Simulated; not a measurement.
## MnS2: the spin model worked by hand

The couplings of MnS2 come from one DFT run. What ordering temperature do they give in mean field, and can the program's values be reproduced by hand?

Program: an electronic-structure code. Level of theory: PBEsol with U = 4 eV on Mn d; plane-wave spin-polarised DFT, collinear, PAW, exchange couplings from one run's states; PAW set soft_1. Results are calculated unless marked as measured.

In doubt: couplings from runs with rigid moments are approximate, which bears on exchange couplings and what follows from them.

### 1. The structure

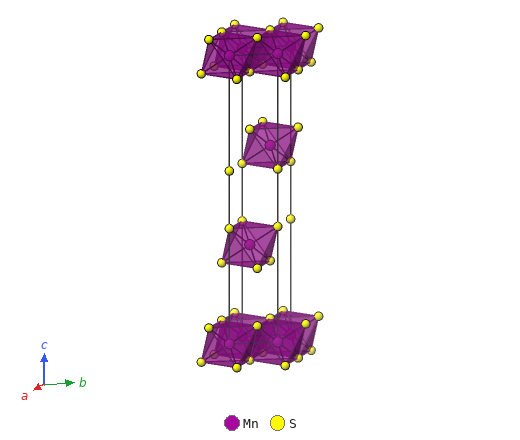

Start, viewed slightly off an axis; manganese purple, sulfur yellow. This picture shows the conventional cell, with its axes. Bonds to atoms that aren't drawn are left out. Some periodic images of atoms are drawn too.

### 2. What the run gave

The input, input.yaml:

```yaml
crystal:
  lattice:
    - [1.6810790954, 0.9705714683, 6.5283768419]
    - [-1.6810790954, 0.9705714683, 6.5283768419]
    - [0.0, -1.9411429365, 6.5283768419]
  atoms:
    - { symbol: Mn, position: [0.0, 0.0, 0.0], spin: 3.4 }
    - { symbol: S, position: [0.5999291, 0.5999291, 0.5999291] }
    - { symbol: S, position: [0.4000709, 0.4000709, 0.4000709] }
magnetization:
  spin_polarized: true
kpoints:
  mp_grid: { grid: [10, 10, 10] }
  band_path:
    path:
      - [0.0, 0.0, 0.0]
      - [0.5, 0.5, 0.5]
      - [0.8185982244, 0.1814017756, 0.5]
      - [0.5, -0.1814017756, 0.1814017756]
      - [0.5, 0.0, 0.0]
      - [0.0, 0.0, 0.0]
      - [0.3407008878, -0.3407008878, 0.0]
    npoints: 11
hamiltonian:
  xc: pbesol
  hubbard:
    sites: [{ species: Mn, l: d, u_eff: 4.0, starting_ns: occupation_matrices }]
    projectors: ortho-atomic
  pseudopotentials: { kind: paw, paw: { folder: soft_1 }, xc_functional: pbe }
scf:
  occupations: { method: fermi_dirac, width: 0.05 }
  lower_state_search: "off"
output:
  write_bands: true
  eigenstates:
    nscf_kmesh: { grid: [10, 10, 10] }
    top_band: c28
    exchange_couplings: { magnetic: [{ species: Mn }] }
checkpoint:
  read: ground.run
```

On the command line:

```console
> dft run input.yaml --threads 4 --pin off --max-ram 8192MiB --backend cpu --events-out ev --progress --plain --runs-dir out
```

Numbers of over 12 decimals in the logs are rounded to 6 here.

The log of the run:

```text
[...]
k-point 0 ↑: bands = [... 10 lower, 1.2381, 2.9624, 5.3938, 6.0342, 6.0342, 7.7185, 7.7185, 11.7647, ... 2 higher]
  k-point 1 ↑: bands = [... 10 lower, 1.2147, 2.9298, 5.4292, 5.5967, 5.9012, 7.1504, 7.6176, 12.1253, ... 2 higher]
  k-point 2 ↑: bands = [... 10 lower, 1.1218, 2.8043, 4.4290, 5.4908, 5.5261, 6.4325, 7.4573, 12.4311, ... 2 higher]
  k-point 115 ↓: bands = [... 10 lower, 5.8087, 5.8087, 7.6636, 7.6636, 8.5752, 9.5492, 9.5492, 11.8588, ... 2 higher]
Occupation matrices written to <dir>
[key lines of the parts left out:]
SCF converged after 12 iterations
Magnetization: 3.0002 μB (15.0001 up, 11.9999 down)
Free energy (F): -5637.817878 eV
Fermi energy:    6.049415 eV
```

The job ended after 4.8 min (4 threads of Arm Neoverse V1, shared host; peak memory 1.7 GiB; 19 min of CPU time).

This run about the ferromagnetic state, at constrained moments, gave the couplings below. The convention is E = −Σ J_ij e_i·e_j over ordered pairs of unit vectors, so every pair counts twice and J > 0 favours parallel moments. The Mn atoms that carry the moments see the same couplings, so one of them stands for all; s is +1 for neighbours whose moment is parallel in this state and −1 for opposed ones.

| distance (Å) | neighbours z | s | J (meV) |
| --- | --- | --- | --- |
| 3.36 | 6 | +1 | 10.4 |
| 5.82 | 6 | +1 | 0.673 |
| 6.72 | 6 | +1 | -1.49 |

Shells beyond 6.72 Å are left out: from this cut on the running sum stays, over the next shells, within 2.5 % of the sum out to 11.6 Å, so closeness to the program's value is partly built in; the exercise shows the formula.

### 3. Mean-field temperature

Replace the neighbours of one spin by their thermal mean, ⟨e_j⟩ = s_j m ẑ. Since each pair enters the energy twice, the spin feels E = −h e_z with h = 2 J₀ m and J₀ = Σ z s J. A classical unit vector in this field has m = L(h/k_BT), and the Langevin function starts as L(x) ≈ x/3. A solution with m ≠ 0 first appears where 2 J₀/(3 k_BT) = 1.

| distance (Å) | z × s × J | term (meV) | running J₀ (meV) | 2 J₀/3k_B (K) |
| --- | --- | --- | --- | --- |
| 3.36 | 6 × (+1) × (10.4) | 62.4 | 62.4 | 483 |
| 5.82 | 6 × (+1) × (0.673) | 4.04 | 66.4 | 514 |
| 6.72 | 6 × (+1) × (-1.49) | -8.94 | 57.5 | 445 |

With k_B = 0.08617 meV/K: T = 2 × 57.50 / (3 × 0.08617) = 445 K. The program, summing all shells, gives 454 K.

### 4. A magnon energy

A small precession e_i ∝ exp(iq·R_i) about the ferromagnet obeys ħω(q) = (2g/μ)[J(0) − J(q)], without damping, with g = 2, μ = 3.006 the moment in Bohr magnetons that a rotation carries, and J(q) = Σ J cos(q·R). At the point L, q = (0.500, 0.000, 0.000) in fractions of the reciprocal vectors:

| distance (Å) | z | Σ cos(q·R) | (z − Σ cos) × J (meV) |
| --- | --- | --- | --- |
| 3.36 | 6 | -2.00 | 83.2 |
| 5.82 | 6 | -2.00 | 5.38 |
| 6.72 | 6 | 6.00 | 0 |

The sum is 88.6 meV, so ħω = 4 × 88.58 / 3.006 = 118 meV. The program's branch has 121 meV there.

### 5. Energies of other orders

The energy of a collinear order is −Σ z s J a spin, with the signs s of that order. Summed by program over every pair out to 11.6 Å, against the free energies of self-consistent runs at a smearing of 0.05 eV (meV a magnetic atom, above «ferro +»; q in fractions of the reciprocal vectors of the smallest cell):

| typed order | from the couplings | self-consistent | largest moment (μB) |
| --- | --- | --- | --- |
| antiferro q=(0,0,1/2) +− | 90.4 | 88.4 | 3.28 |

### 6. Results

```json
{
  "J₀ from the table": "57.5 meV",
  "mean-field temperature by hand": "445 K",
  "mean-field temperature of the program": "454 K",
  "magnon at L, by hand and by the program": "118 and 121 meV"
}
```

The table gives J₀ = 57.5 meV and a mean-field temperature of 445 K, 2.0 % from the program's value. Summed by distance, the neighbours at 3.36 Å support the order most, with 62.4 meV. The negative terms, 1 of 3, work against the order and lower J₀ by 8.94 meV together. The couplings miss the energies of the other orders by up to 2 %; leaving out the last 1 Å of pairs moves the sums by up to 0.0146 meV. Couplings as large as those listed do not join the spins in all three directions, so the real order hangs on weaker ones, and an isotropic model of layers or chains alone would not order above 0 K. Mean field leaves out fluctuations and overshoots; the program gave no Tyablikov temperature for this state.

**Limits.** In sibling runs with other settings (the kind of rotation, the Hubbard U and strain; 1 of 12 at rigid moments) the mean-field temperature, where this order stays the lowest by its couplings, runs from 356 to 665 K; it is not, or not firmly, in 4 (rigid moments, U = 2 eV on Mn d, isotropic strain -4 % and U = 0). This exercise is set only for crystals whose listed pairs give the program's mean-field value within 4 %, so that agreement is no test of the method. Temperatures are for classical spins of fixed length. The cell is a computed entry of a database, at its computed volume; whether it is the phase that this substance takes at low temperature was not checked, so the results belong to this structure alone. Left out of this account: 1 Monte Carlo run that failed a check (kept pairs that miss the full mean field or do not join the spins in all directions, a cold end out of equilibrium, or a doubtful anisotropy). The program's own search for lower states was off in the run that this rests on.

[Logs and program files are shortened in this print: banners, set-up blocks, solver, clock and traceback lines can be left out without a mark of their own.]

[Logs are printed without paths, hosts, clocks, repeated set-up lines and the standing remarks that a program may print on its own settings, such as how far it seeks lower states.]

[Hosts, paths, dates, database ids (printed as entryN), source tags and the programs' standing remarks are cut or masked in the printed files.]

[Where a cell is said to come from a database of computed structures, the database is the Materials Project.]
